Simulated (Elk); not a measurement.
# Does SrFeO3 carry moments in Elk?

Wanted: the moments of SrFeO3 and the energy gained by spin polarisation.

Program: Elk 11.2.3 (patched build). Level of theory: PBE with U = 4.50 eV on Fe d; all-electron APW+lo, Dirac cores, scalar-relativistic bands. Results are calculated unless marked as measured.

The experiments to compare with:

“Neutron diffraction study of spin and charge ordering in SrFeO(3-delta)” (2012, arxiv:1207.0921) reports for SrFeO3, cubic perovskite, by single-crystal neutron diffraction (floating-zone crystal annealed at 5 kbar oxygen, 2 K): moment (ordered Fe4+ moment in helical phase I) 2.96 ± 0.012 μB.

### 1. Starting point

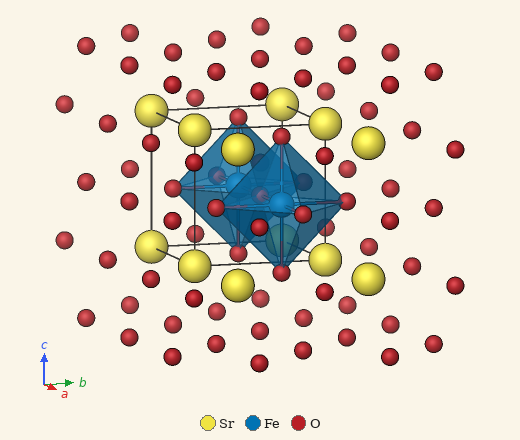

The starting structure, seen slightly off an axis (strontium yellow, iron blue, oxygen red). 2×1×1 cells are drawn. Some periodic images of atoms are drawn too.

The cell comes from a database of computed structures and need not be the stable phase.

### 2. Run 1 (ferro +)

Parallel moments need no larger cell; this start tests for a ferromagnetic state only. A Hubbard U of customary size acts on the open shell; it was not fitted to this crystal.

Moments are seeded by fields in the spheres (the last three columns under atoms), set against the wanted direction and reduced each loop.

elk.in reads:

```
tasks
  0
  33
  73

xctype
  20

rgkmax
  7.0

nempty
  12

swidth
  0.001837

reducebf
  0.6

epsengy
  1e-05

maxscl
  100

lmaxi
  3

lmaxo
  10

lmaxapw
  10

spinpol
  .true.

sppath
  './'

avec
  7.23540945153 0.00000000000 0.00000000000
  0.00000000000 7.23540945153 0.00000000000
  0.00000000000 0.00000000000 7.23540945153

atoms
  3
  'Sr.in'
  1
  0.0000000000 0.0000000000 0.0000000000   0.000000 0.000000 0.000000
  'Fe.in'
  1
  0.5000000000 0.5000000000 0.5000000000   0.000000 0.000000 -0.400000
  'O.in'
  3
  0.0000000000 0.5000000000 0.5000000000   0.000000 0.000000 0.000000
  0.5000000000 0.0000000000 0.5000000000   0.000000 0.000000 0.000000
  0.5000000000 0.5000000000 0.0000000000   0.000000 0.000000 0.000000

ngridk
  6 6 6

dft+u
  1 1
  2 2 0.165372 0.000000

plot3d
  0 0 0
  1 0 0
  0 1 0
  0 0 1
  20 20 20
```

Run with:

```console
> OMP_NUM_THREADS=2 elk
```

Numbers of over 12 decimals in the logs are rounded to 6 here.

What it wrote:

```text
┌─────────────────────────┐
│ Elk code version 11.2.3 │
└─────────────────────────┘

All units are atomic (Hartree, Bohr, etc.)

┌─────────────────────────────────────────────────┐
│ Ground-state run starting from atomic densities │
└─────────────────────────────────────────────────┘

Lattice vectors :
   7.235409452       0.000000000       0.000000000
   0.000000000       7.235409452       0.000000000
   0.000000000       0.000000000       7.235409452

Reciprocal lattice vectors :
  0.8683938828       0.000000000       0.000000000
   0.000000000      0.8683938828       0.000000000
   0.000000000       0.000000000      0.8683938828

Unit cell volume      :    378.7820050
Brillouin zone volume :   0.6548627183

Muffin-tin inner radius fraction :   0.1000000000E-01

Nuclei treated as point charges

Species : 1 (Sr)
 parameters loaded from : Sr.in
 name : strontium
 nuclear charge    :   -38.00000000
 electronic charge :    38.00000000
 atomic mass :    159721.4892
 muffin-tin radius :    2.600000000
 number of radial points in muffin-tin :   1193
 inner part over the whole radius :   0.9909106339E-02
 number on inner part of muffin-tin    :    847
 approximate nuclear radius :   0.8067967193E-04
 number of mesh points to nuclear radius :    415
 atomic positions (lattice), magnetic fields (Cartesian) :
  1 :   0.00000000  0.00000000  0.00000000    0.00000000  0.00000000  0.00000000

Species : 2 (Fe)
 parameters loaded from : Fe.in
 name : iron
 nuclear charge    :   -26.00000000
 electronic charge :    26.00000000
 atomic mass :    101799.2075
 muffin-tin radius :    2.038688415
 number of radial points in muffin-tin :    993
 inner part over the whole radius :   0.9910363824E-02
 number on inner part of muffin-tin    :    697
 approximate nuclear radius :   0.7160107270E-04
 number of mesh points to nuclear radius :    335
 atomic positions (lattice), magnetic fields (Cartesian) :
  1 :   0.50000000  0.50000000  0.50000000    0.00000000  0.00000000 -0.40000000

Species : 3 (O)
 parameters loaded from : O.in
 name : oxygen
 nuclear charge    :   -8.000000000
 electronic charge :    8.000000000
 atomic mass :    29165.12205
 muffin-tin radius :    1.529016311
 number of radial points in muffin-tin :    593
 inner part over the whole radius :   0.9975473927E-02
 number on inner part of muffin-tin    :    406
 approximate nuclear radius :   0.5115538663E-04
 number of mesh points to nuclear radius :    175
 atomic positions (lattice), magnetic fields (Cartesian) :
  1 :   0.00000000  0.50000000  0.50000000    0.00000000  0.00000000  0.00000000
  2 :   0.50000000  0.00000000  0.50000000    0.00000000  0.00000000  0.00000000
  3 :   0.50000000  0.50000000  0.00000000    0.00000000  0.00000000  0.00000000

Total number of atoms per unit cell :    5
Total muffin-tin volume :    154.0357206
 ratio of muffin-tin to unit cell volume :   0.4066606083

Spin treatment :
 spin-polarised
 global magnetic field (Cartesian) :    0.000000000       0.000000000       0.000000000
 collinear magnetisation in z-direction

Number of Bravais lattice symmetries :   48
Number of crystal symmetries         :   48
Crystal has inversion symmetry
Real symmetric eigensolver will be used

k-point grid :      6     6     6
k-point offset :    0.000000000       0.000000000       0.000000000
k-point set is reduced with full crystal symmetry group
Total number of k-points :       20

Muffin-tin radius times maximum |G+k| :    7.000000000
 using average radius
Maximum |G+k| for APW functions       :    3.793734710
Maximum (1/2)|G+k|²                   :    7.196211524
Maximum |G| for potential and density :    12.00000000
Constant for pseudocharge density :    8
 order of it for each species :   15  15  15
 order of it for pair densities of each species (exact exchange by exxq0 0: 19) :   15  12   5
Radial integration step length :    1

G-vector grid sizes :     28    28    28
Number of G-vectors :    11067

Maximum angular momentum used for
 APW functions            :   10
 outer part of muffin-tin :   10
 inner part of muffin-tin :    3

Total nuclear charge    :   -88.00000000
Total core charge       :    44.00000000
Total valence charge    :    44.00000000
Total excess charge     :    0.000000000
Total electronic charge :    88.00000000

Effective Wigner radius, rₛ :    1.009111957

Number of empty states         :     60
Total number of valence states :    166
Total number of core states    :     44

Third-order local-orbitals added for an l without core states : T
Total number of local-orbitals :     55

Exchange-correlation functional :     20     0     0
 Perdew-Burke-Ernzerhof, Phys. Rev. Lett. 77, 3865 (1996)
 gradient requirement :    1
 generalised gradient approximation (GGA)

DFT+U calculation
 fully localised limit (FLL)
 see Phys. Rev. B 52, R5467 (1995)
 species : 2 (Fe), l = 2, U =   0.16537200, J =   0.00000000

Smearing type :    3
 Fermi-Dirac
Smearing width :   0.1837000000E-02
Effective electronic temperature (K) :    580.0787206

Mixing type :    3
 Broyden mixing, J. Phys. A: Math. Gen. 17, L317 (1984)

Kohn-Sham potential initialised from atomic data

┌──────────────────────────────┐
│ Self-consistent loop started │
└──────────────────────────────┘

┌─────────────────┐
│ Loop number : 1 │
└─────────────────┘

Energies :
 Fermi                       :     0.173795
 sum of occupied eigenvalues :     -2727.6965022065
 electron kinetic            :      4785.9512858694
 core electron kinetic       :      4553.6183285549
 Coulomb                     :     -9278.2808231381
 Coulomb potential           :     -7274.7659095412
 nuclear-nuclear             :     -659.97597515106
 electron-nuclear            :     -9977.5124878892
 Hartree                     :      1359.2076399021
 Madelung                    :     -5640.8978683675
 xc potential                :     -238.70776057665
 xc effective B-field        :    -0.238140
 external B-field            :      0.000000
 exchange                    :     -182.89423226044
 correlation                 :     -3.906967
 DFT+U                       :     0.262753
 electron entropic           :    -0.63671929049466E-03
 total energy                :     -4678.8686206846
 (external B-field energy excluded from total)

Density of states at Fermi energy :    61.79764085
 (states/Hartree/unit cell)

Estimated indirect band gap :   0.8007482290E-02
 from k-point 4 to k-point 5
Estimated direct band gap   :   0.1133845019E-01
 at k-point 2

Charges :
 core                        :    44.00000000
 valence                     :    44.00000000
 interstitial                :    6.905822719
 muffin-tins (core leakage)
  species : 1 (Sr)
[...]
atom 2                    :   0.5830282102E-01
   atom 3                    :   0.5830282102E-01
 total in muffin-tins        :    3.429794762
 total moment                :    3.645009356

┌─────────────────┐
│ Loop number : 2 │
└─────────────────┘

Energies :
 Fermi                       :     0.169872
 sum of occupied eigenvalues :     -2727.8902101726
 electron kinetic            :      4782.5778929999
 core electron kinetic       :      4551.1793858975
 Coulomb                     :     -9278.7839663754
 Coulomb potential           :     -7274.7928543783
 nuclear-nuclear             :     -659.97597515106
 electron-nuclear            :     -9978.4857089658
 Hartree                     :      1359.6777177414
 Madelung                    :     -5641.3875391863
 xc potential                :     -235.10257565172
 xc effective B-field        :    -0.304930
 external B-field            :      0.000000
 exchange                    :     -182.98630390068
 correlation                 :     -3.902819
 DFT+U                       :     0.280736
 electron entropic           :    -0.16164821050584E-03
 total energy                :     -4682.8146219123
 (external B-field energy excluded from total)

Density of states at Fermi energy :    13.25369869
 (states/Hartree/unit cell)

Estimated indirect band gap :   0.9778895543E-02
 from k-point 16 to k-point 4
Estimated direct band gap   :   0.3636869910E-01
 at k-point 12

Charges :
 core                        :    44.00000000
 valence                     :    44.00000000
 interstitial                :    6.880562575
 muffin-tins (core leakage)
  species : 1 (Sr)
   atom 1                    :    35.92498500     (  0.2925729819E-04)
  species : 2 (Fe)
   atom 1                    :    22.90978551     ( -0.2164176696E-06)
  species : 3 (O)
   atom 1                    :    7.428222302     ( -0.9053796379E-08)
   atom 2                    :    7.428222302     ( -0.9053796379E-08)
   atom 3                    :    7.428222302     ( -0.9053796379E-08)
 total in muffin-tins        :    81.11943742
 total calculated charge     :    87.99997437
 total charge                :    88.00000000
 error                       :   0.2562782836E-04

Moments :
 interstitial                :   0.2138728020
 muffin-tins
  species : 1 (Sr)
   atom 1                    :   0.4672440303E-02
  species : 2 (Fe)
   atom 1                    :    3.680319664
  species : 3 (O)
   atom 1                    :   0.3371193395E-01
   atom 2                    :   0.3371193395E-01
   atom 3                    :   0.3371193395E-01
 total in muffin-tins        :    3.786127906
 total moment                :    4.000000708

RMS change in Kohn-Sham potential (target) :    2.180332386     (  0.1000000000E-05)
Absolute change in total energy (target)   :    3.946001228     (  0.1000000000E-04)

[... loops 3 to 24 left out ...]

┌──────────────────┐
│ Loop number : 25 │
└──────────────────┘

Energies :
 Fermi                       :     0.250207
 sum of occupied eigenvalues :     -2717.9606547728
 electron kinetic            :      4790.8605604894
 core electron kinetic       :      4552.9574141623
 Coulomb                     :     -9282.7160218348
 Coulomb potential           :     -7265.9568061181
 nuclear-nuclear             :     -659.97597515106
 electron-nuclear            :     -9995.0011297995
 Hartree                     :      1372.2610831158
 Madelung                    :     -5649.7376187757
 xc potential                :     -242.55985383638
 xc effective B-field        :    -0.304555
 external B-field            :      0.000000
 exchange                    :     -183.01037417051
 correlation                 :     -3.927152
 DFT+U                       :     0.353226
 electron entropic           :    -0.16059283081545E-03
 total energy                :     -4678.4399221424
 (external B-field energy excluded from total)

Density of states at Fermi energy :    13.48144239
 (states/Hartree/unit cell)

Estimated indirect band gap :   0.1423750611E-02
 from k-point 16 to k-point 19
Estimated direct band gap   :   0.9742673858E-02
 at k-point 19

Charges :
 core                        :    44.00000000
 valence                     :    44.00000000
 interstitial                :    7.194651476
 muffin-tins (core leakage)
  species : 1 (Sr)
   atom 1                    :    36.03343310     (  0.2846442462E-04)
  species : 2 (Fe)
   atom 1                    :    23.95527383     ( -0.2164213573E-06)
  species : 3 (O)
   atom 1                    :    6.938880531     ( -0.2374254571E-08)
   atom 2                    :    6.938880531     ( -0.2374254571E-08)
   atom 3                    :    6.938880531     ( -0.2374254571E-08)
 total in muffin-tins        :    80.80534852
 total calculated charge     :    87.99997274
 total charge                :    88.00000000
 error                       :   0.2725956865E-04

Moments :
 interstitial                :   0.1451873110
 muffin-tins
  species : 1 (Sr)
   atom 1                    :   0.8193813847E-02
  species : 2 (Fe)
   atom 1                    :    3.708831432
  species : 3 (O)
   atom 1                    :   0.7215796923E-01
   atom 2                    :   0.7215796923E-01
   atom 3                    :   0.7215796923E-01
 total in muffin-tins        :    3.933499153
 total moment                :    4.078686464

RMS change in Kohn-Sham potential (target) :   0.9333457758E-07 (  0.1000000000E-05)
Absolute change in total energy (target)   :   0.1173466444E-05 (  0.1000000000E-04)

Convergence targets achieved

┌──────────────────┐
│ Loop number : 26 │
└──────────────────┘

Energies :
 Fermi                       :     0.250207
 sum of occupied eigenvalues :     -2717.9606527757
 electron kinetic            :      4790.8605599249
 core electron kinetic       :      4552.9574147970
 Coulomb                     :     -9282.7160199089
 Coulomb potential           :     -7265.9568088295
 nuclear-nuclear             :     -659.97597515106
 electron-nuclear            :     -9995.0011231871
 Hartree                     :      1372.2610784293
 Madelung                    :     -5649.7376154941
 xc potential                :     -242.55984878107
 xc effective B-field        :    -0.304555
 external B-field            :      0.000000
 exchange                    :     -183.01037399757
 correlation                 :     -3.927152
 DFT+U                       :     0.353226
 electron entropic           :    -0.16059270764516E-03
 total energy                :     -4678.4399206432
 (external B-field energy excluded from total)

Density of states at Fermi energy :    13.48143535
 (states/Hartree/unit cell)

Estimated indirect band gap :   0.1423750767E-02
 from k-point 16 to k-point 19
Estimated direct band gap   :   0.9742720461E-02
 at k-point 19

Charges :
 core                        :    44.00000000
 valence                     :    44.00000000
 interstitial                :    7.194651504
 muffin-tins (core leakage)
  species : 1 (Sr)
   atom 1                    :    36.03343310     (  0.2846442608E-04)
  species : 2 (Fe)
   atom 1                    :    23.95527353     ( -0.2164207427E-06)
  species : 3 (O)
   atom 1                    :    6.938880623     ( -0.2374234587E-08)
   atom 2                    :    6.938880623     ( -0.2374234587E-08)
   atom 3                    :    6.938880623     ( -0.2374234587E-08)
 total in muffin-tins        :    80.80534850
 total calculated charge     :    87.99997274
 total charge                :    88.00000000
 error                       :   0.2725957215E-04

Moments :
 interstitial                :   0.1451873835
 muffin-tins
  species : 1 (Sr)
   atom 1                    :   0.8193802302E-02
  species : 2 (Fe)
   atom 1                    :    3.708831061
  species : 3 (O)
   atom 1                    :   0.7215806756E-01
   atom 2                    :   0.7215806756E-01
   atom 3                    :   0.7215806756E-01
 total in muffin-tins        :    3.933499066
 total moment                :    4.078686450

┌──────────────────────────────┐
│ Self-consistent loop stopped │
└──────────────────────────────┘

Wrote STATE.OUT
```

The job ended after 25 min (2 threads of Intel Xeon Platinum 8375C at 2.90GHz (Ice Lake), shared host; peak memory 0.41 GiB; 46 min of CPU time).

Spin moment in the muffin-tin sphere by atom:

```
atom  spin moment in the muffin-tin sphere (μB)
 Sr1                                       0.01
 Fe2                                       3.71
  O3                                       0.07
  O4                                       0.07
  O5                                       0.07
```

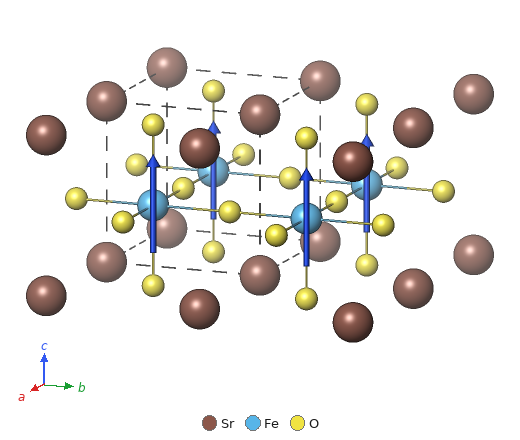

Spin moment in the muffin-tin sphere as arrows, the longest 3.71 μB. Up and down stand for the sign. Arrows give size and sign along the axis of quantisation, drawn up and down the page. 2×2×1 cells are drawn. Some periodic images of atoms are drawn too.

Read from the output:

| Quantity | Value |
| --- | --- |
| density of states at the Fermi level | 0.4954 states/eV/cell |
| moment between the spheres | 0.1452 μB |
| magnetization | 4.079 μB |
| final state | ferromagnetic |

After 26 cycles the largest moment stands at 3.71 μB.

(Part 1 of 2 ends here.)

[Logs and program files are shortened in this print: banners, set-up blocks, solver, clock and traceback lines can be left out without a mark of their own.]

[Logs are printed without paths, hosts, clocks, repeated set-up lines and the standing remarks that a program may print on its own settings, such as how far it seeks lower states.]

[Hosts, paths, dates, database ids (printed as entryN), source tags and the programs' standing remarks are cut or masked in the printed files.]

[Where a cell is said to come from a database of computed structures, the database is the Materials Project.]
